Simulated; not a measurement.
# Single-point calculation, with input and output: AlNi

- system: AlNi (6 atoms in the cell)
- method: DFT PBEsol, scalar-relativistic, plane waves, PAW, PAW set soft_1, no spin polarisation

The structure derives from an entry of the Crystallography Open Database. Figures and captions count atoms from 1; the log counts them from 0 in places.

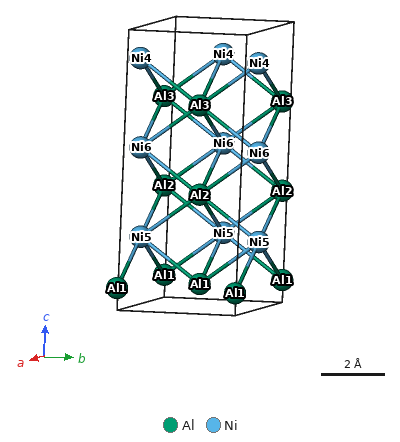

Fig. 1: The structure as given in the input (ball-and-stick view of the cell 2 times as large as that of the calculation, set on its symmetry axes, seen slightly off an axis; atoms are numbered from 1 in the order of the input). An atom can appear more than once, as a periodic image. Near neighbours in the periodic cell (some may lie outside the picture): Al has 5 Ni at 2.00 to 2.48 Å; Al has 8 Ni at 2.48 Å; Ni has 5 Al at 2.00 to 2.48 Å; Ni has 8 Al at 2.48 Å.

**Results in brief**

```tsv
quantity	value
outcome	converged
space group (tolerance 0.01 Å)	Cm (8)
electrons treated	63
free energy	−18991.3743 eV
Fermi energy	13.431 eV
gap on the k-point mesh	none (metallic)
pressure	2.57 GPa
largest force (length of the vector)	3.894 eV/Å
hardware	4 threads of Arm Neoverse V1, 24 GiB of memory available, shared host
wall time	42 s (CPU time 2.8 min)
peak memory	0.99 GiB
```

The program warns: the PAW datasets were made with another functional. The run has no spin polarisation, so a magnetic state may lie lower.

**The input**
```yaml
crystal:
  lattice:
    - [0.0, -2.8618233747, 0.0]
    - [0.0, 0.0, -2.8618233747]
    - [8.8854701242, -0.7154558437, -0.7154558437]
  atoms:
    - { symbol: Al, position: [0.9798700622, -0.0201299378, 0.0805197512] }
    - { symbol: Al, position: [0.899350311, -0.100649689, 0.402598756] }
    - { symbol: Al, position: [0.8188305598, -0.1811694402, 0.7246777608] }
    - { symbol: Ni, position: [0.2785706842, 0.2785706842, 0.8857172632] }
    - { symbol: Ni, position: [0.4396101866, 0.4396101866, 0.2415592536] }
    - { symbol: Ni, position: [0.3590904354, 0.3590904354, 0.5636382584] }
basis:
  ecutwfc: 520.0
kpoints:
  mp_grid: { grid: [15, 15, 5] }
hamiltonian:
  xc: pbesol
  pseudopotentials: { kind: paw, paw: { folder: soft_1 } }
scf:
  occupations: { method: gaussian, width: 0.15 }
output:
  forces: true
  stress: true
  eigenvalues: true
  write_density: true
  write_potential: true
  elf: true
  volumetric_format: npy
```

Command:
```bash
dft run input.yaml --threads 4 --pin off --max-ram 8192MiB --backend cpu --events-out ev --progress --plain --runs-dir out
```

**The program's output**
```
Warning: [file] the record states the generating functional pbe (its physics header spells it `PBE`), which answers neither for hamiltonian.xc's functional nor for the pbesol family's — results may be inconsistent (PPs are generated against a specific XC)
Warning: [file] the record states the generating functional pbe (its physics header spells it `PBE`), which answers neither for hamiltonian.xc's functional nor for the pbesol family's — results may be inconsistent (PPs are generated against a specific XC)
Engine: dft, aarch64-unknown-linux-gnu
Pseudopotentials: kind: paw
Pseudopotential: Al, paw, valence charge 3, recommended cutoff 420 eV (normal), [file]
Pseudopotential: Ni, paw, valence charge 18, recommended cutoff 420 eV (normal), [file]
Functional definition: PBEsol
  exchange = pbesol_x
  correlation = pbesol_c
Crystal: 6 atoms, lattice volume = 72.772 Å³
Basis set: ecut = 520 eV, 1949 PW (Γ), exchange–correlation on 48×48×144 points (8 copies of the dense FFT grid, shifted against one another)
Bands: 38, of which v1, the nominal top of the filled ones, is band 32 counted from 1 (31 counted from 0)
Symmetry: 2 space group operations
Space group: Cm (ITA 8), of the structure as read, at distance tolerance 4.2e-5 Å
k-points: 304 of 1125 (time reversal used)
Non-local potential: Al, projectors of the file, l = 0: 2, l = 1: 2, l = 2: 1
Non-local potential: Ni, projectors of the file, l = 0: 3, l = 1: 2, l = 2: 3, l = 3: 1
PAW form: soft (Blöchl's): semilocal exchange-correlation on the pseudo side does not see the compensation charge
PAW frozen core: Al, regenerated for the run's functional, and the local potential with it (the file was generated under x = pbe(κ = 0.804, μ = 0.2195149727645171), c = pbe(β = 0.06672455060314922))
PAW frozen core: Ni, regenerated for the run's functional, and the local potential with it (the file was generated under x = pbe(κ = 0.804, μ = 0.2195149727645171), c = pbe(β = 0.06672455060314922))
PAW one-centre angular grid: Al, 110 points (default); XC on 64 Gauss nodes
PAW one-centre angular grid: Ni, 590 points (default); XC on 64 Gauss nodes
Initial density: superposition of atomic densities (chi_scale 0.1, normalization cell, long waves kept (reshape's long-wave potential 0.02 eV rms))
Initial wavefunctions: pseudopotential atomic-orbital guess
Functional: x = pbesol(κ = 0.804, μ = 0.12345679012345678), c = pbesol(β = 0.046)
SCF iter   1: F=—  HF=-18992.660082 eV  |F-HF|=—  |Δ(HF+E_count)|=         —  Δρ=9.01e-2  dr2=5.77e0  ethr=3.10e-3  ⟨swp⟩=6.8  Hψ=48217  notcnv=0
preconditioner: auto → Kerker (q_TF=auto, 2.664 Å⁻¹)  [metal: Δε(μ)=0.008 eV  Ē_g=7.074 eV  σ=0.150 eV  W_gap=0.03  n_scr=22 (ndim 8)  ℏωp=27.2 eV  f_vac=0.000  D(μ)=1.84/eV (n_scr^D=6)]
SCF iter   2: F=—  HF=-18991.876225 eV  |F-HF|=—  |Δ(HF+E_count)|=   7.84e-1  Δρ=3.19e-2  dr2=1.25e0  ethr=3.10e-3  ⟨swp⟩=2.4  Hψ=19411  notcnv=0  defer=437
SCF iter   3: F=—  HF=-18991.477815 eV  |F-HF|=—  |Δ(HF+E_count)|=   3.98e-1  Δρ=1.97e-2  dr2=4.12e-1  ethr=1.99e-3  ⟨swp⟩=2.0  Hψ=12628  notcnv=0  defer=437
SCF iter   4: F=—  HF=-18991.378698 eV  |F-HF|=—  |Δ(HF+E_count)|=   9.91e-2  Δρ=8.30e-3  dr2=4.19e-2  ethr=6.53e-4  ⟨swp⟩=2.0  Hψ=17700  notcnv=0  defer=435
SCF iter   5: F=—  HF=-18991.375016 eV  |F-HF|=—  |Δ(HF+E_count)|=   3.68e-3  Δρ=2.82e-3  dr2=4.92e-3  ethr=6.65e-5  ⟨swp⟩=1.1  Hψ=13077  notcnv=0  defer=426
SCF iter   6: F=—  HF=-18991.374393 eV  |F-HF|=—  |Δ(HF+E_count)|=   6.23e-4  Δρ=8.26e-4  dr2=5.87e-4  ethr=7.80e-6  ⟨swp⟩=2.3  Hψ=19345  notcnv=0  defer=426
SCF iter   7: F=—  HF=-18991.374311 eV  |F-HF|=—  |Δ(HF+E_count)|=   8.17e-5  Δρ=3.52e-4  dr2=7.60e-5  ethr=9.32e-7  ⟨swp⟩=2.8  Hψ=20241  notcnv=0  defer=426
SCF iter   8: F=—  HF=-18991.374287 eV  |F-HF|=—  |Δ(HF+E_count)|=   2.42e-5  Δρ=1.64e-4  dr2=3.19e-5  ethr=1.21e-7  ⟨swp⟩=2.0  Hψ=15723  notcnv=0  defer=426
SCF iter   9: F=—  HF=-18991.374285 eV  |F-HF|=—  |Δ(HF+E_count)|=   1.89e-6  Δρ=7.66e-5  dr2=6.58e-6  ethr=5.07e-8  ⟨swp⟩=1.0  Hψ=11127  notcnv=0  defer=426
SCF iter  10: F=—  HF=-18991.374285 eV  |F-HF|=—  |Δ(HF+E_count)|=   4.40e-7  Δρ=1.23e-5  dr2=1.71e-7  ethr=1.04e-8  ⟨swp⟩=1.0  Hψ=11146  notcnv=0  defer=426
SCF iter  11: F=-18991.374285 eV  HF=-18991.374285 eV  |F-HF|=1.49e-8  |Δ(HF+E_count)|=   3.27e-8  Δρ=5.23e-6  dr2=1.62e-8  ethr=1.59e-10  ⟨swp⟩=13.5  Hψ=81924  notcnv=0
SCF 1 converged in 11 iterations: F = -18991.374285 eV  dr2 = 1.62e-8
  greatest PAW one-centre occupation: 1.001 electrons in one spin orbital (limit 2), on the Ni atom at site 3 (counted from 0), in its partial waves of l = 1
```

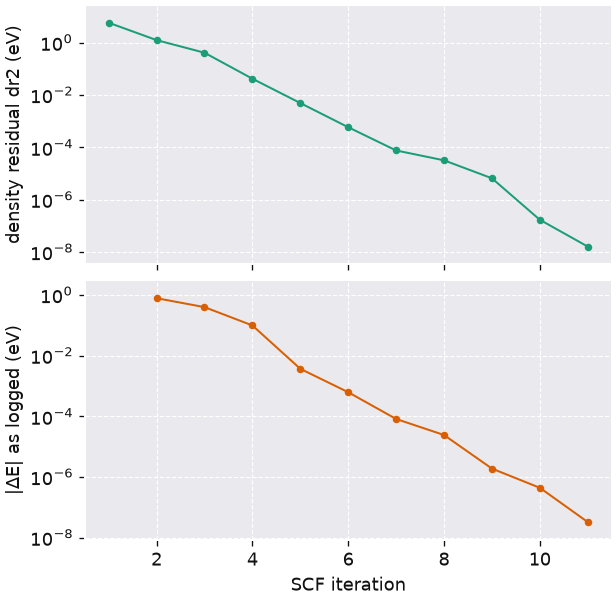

Fig. 2: Convergence of the self-consistent field: density residual dr2 and size of the energy change against the SCF iteration. The residual falls at every step.

```
SCF converged after 11 iterations
Free energy (F): -18991.374285 eV
Harris-Foulkes:  -18991.374285 eV  (|F-HF|=1.49e-8)
Internal energy: -18991.349649 eV  (E = F + TS)
E sigma→0 (E₀):  -18991.361967 eV
Entropy (-TS):   -0.024636 eV (-4.106 meV/atom)
Fermi energy:    13.430548 eV
--- Per-component energies (eV) ---
  E_band       = -1038.718719
  E_kinetic    = 1106.681664
  E_local      = -11391.827772  (includes V_loc(G=0)·N_el)
  E_nonlocal   = -312.621184
  E_hartree    = 5954.775700
  E_xc         = -454.139146
  E_vxc        = -531.200046  (∫ρ·V_xc dr)
  E_paw        = -6246.155496  (= ΣΔE_a)
  E_vpaw       = -1819.312236  (= ΣTr[D̂ρ^β])
  E_aug_tail   = 0.001233  (compensation charges beyond the density's cutoff)
  E_ewald      = -7648.713932
  E_core_change = 0.649285  (= ΣΔE_core)
  E_smearing   = -0.024636  (= −TS)
  E_closure    = -0.000000  (closes the sum)
  Σ components = -18991.374285   (vs F -18991.374285, Δ=0.00e0)
--- Forces (eV/Å), atoms counted from 1 ---
  atom   1  Al     2.52904777     1.73975158     1.73975158
  atom   2  Al    -0.04274936     0.02986485     0.02986485
  atom   3  Al     0.45534263    -0.14927968    -0.14927968
  atom   4  Ni    -3.11975158    -1.64731163    -1.64731163
  atom   5  Ni     0.24611364     0.05704527     0.05704527
  atom   6  Ni    -0.06799433    -0.03006799    -0.03006799
  max |Σ_I F_I| component: 8.77e-6 eV/Å
--- Stress (GPa, compression-positive) ---
        9.869090       8.164083       8.164083
        8.164085      -1.073612       3.025046
        8.164085       3.025046      -1.073612
  P = ⅓ Tr σ = 2.5740 GPa (25.740 kbar)
--- Band table (eV; the first three rows and the last of 304) ---
  k-point 0: bands = ["-89.6603", "-89.6189", "-89.4477", "-50.2380", "-50.2025", "-50.2010", "-50.1994", "-50.1849", "-50.1784", "-50.1535", "-49.9169", "-49.9151", "2.3640", "4.1256", "4.6011", "8.7828", "9.1053", "10.1628", "10.1744", "10.4049", "10.6700", "11.1804", "11.2382", "11.3857", "11.5383", "11.6916", "11.8010", "11.8522", "11.9033", "12.2727", "12.5917", "13.2595", "18.1686", "19.4231", "19.4556", "20.5164", "20.7429", "21.2965"]
  k-point 1: bands = ["-89.6603", "-89.6189", "-89.4477", "-50.2381", "-50.2025", "-50.2010", "-50.1994", "-50.1849", "-50.1784", "-50.1535", "-49.9169", "-49.9151", "2.4286", "3.6783", "5.1835", "8.0435", "9.5993", "10.1642", "10.1648", "10.4014", "10.6727", "11.1778", "11.2336", "11.3991", "11.5472", "11.6842", "11.7961", "11.8521", "11.9033", "12.2710", "12.4922", "13.6990", "17.4284", "19.4218", "19.4529", "20.5155", "20.7327", "21.5887"]
  k-point 2: bands = ["-89.6603", "-89.6189", "-89.4477", "-50.2381", "-50.2025", "-50.2010", "-50.1993", "-50.1849", "-50.1784", "-50.1535", "-49.9169", "-49.9151", "2.5858", "3.2428", "6.0356", "7.0913", "9.9206", "10.1318", "10.1666", "10.3959", "10.6768", "11.1760", "11.2267", "11.4179", "11.5614", "11.6712", "11.7878", "11.8521", "11.9034", "12.2672", "12.4169", "14.6715", "16.1201", "19.4197", "19.4452", "20.5143", "20.7465", "21.5984"]
  k-point 303: bands = ["-89.6571", "-89.6157", "-89.4446", "-50.2355", "-50.2249", "-50.2216", "-50.2058", "-50.2010", "-50.2008", "-50.1509", "-49.9371", "-49.9332", "8.1835", "8.6757", "9.2720", "9.3441", "9.5277", "9.7103", "9.8682", "10.0477", "10.3010", "10.5959", "11.0532", "11.4965", "11.9144", "12.0967", "12.3231", "12.4327", "12.5030", "12.6330", "13.1488", "14.5197", "14.9343", "15.1383", "15.3506", "15.8820", "16.2824", "16.6878"]
```

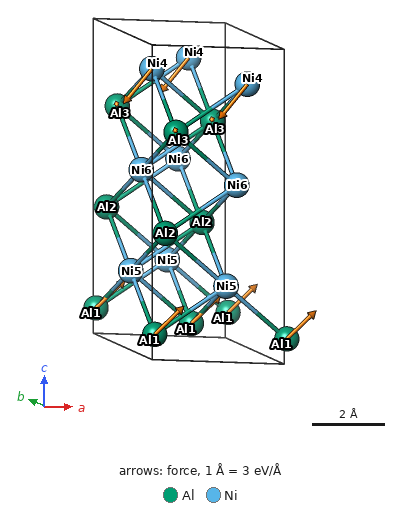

Fig. 3: Forces on the atoms as orange arrows (ball-and-stick view of the cell 2 times as large as that of the calculation, set on its symmetry axes, seen slightly off an axis; atoms are numbered from 1 in the order of the input); the smallest are left out. The largest act on Ni4 (3.89 eV/Å); Al1 (3.53 eV/Å). The geometry is not a stationary point of this energy.

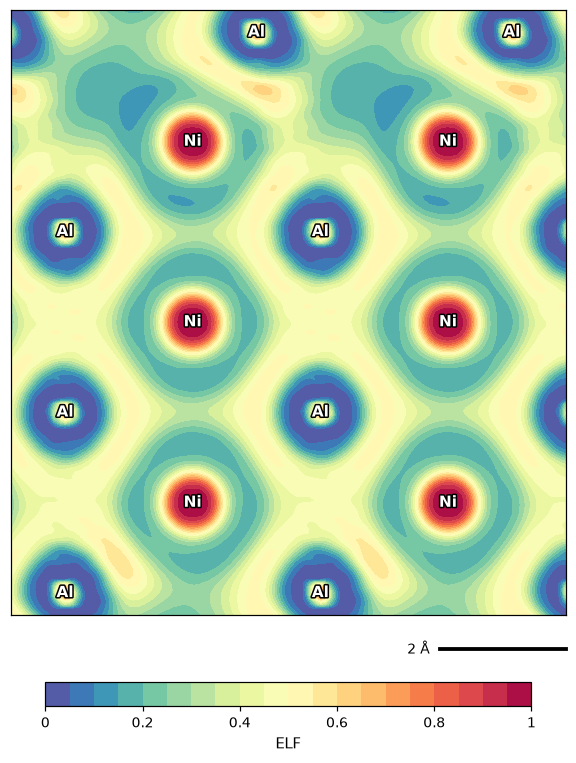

Fig. 4: Electron localisation function on the (010) plane of the conventional cell. The section cuts through Al and Ni sites. Al–Ni (2.00 Å): the ELF is about 0.45 at the midpoint, which marks nearly free electrons, as in a simple metal. The strong features right at Ni lie inside the PAW spheres (semicore, d or f shells) and say nothing about bonding. In a PAW calculation such maps are meaningful between the atoms, not at the nuclei.

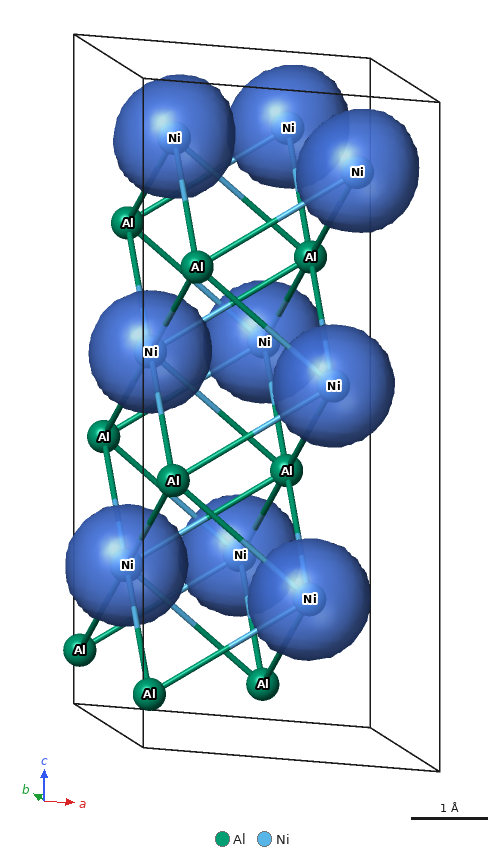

Fig. 5: Isosurface of the valence pseudo-density at 1 e/Å³ (blue), seen slightly off an axis. Sticks mark near contacts. The outline is the cell set on symmetry axes. At this value the density breaks into separate islands; it holds about 70 % of the electrons treated as valence (semicore included). It is pinched off along the Al–Ni (2.00 Å) contacts. On the grid the lowest density along these lines, outside the cores, is 0.57 e/Å³ (Al–Ni, 2.00 Å).
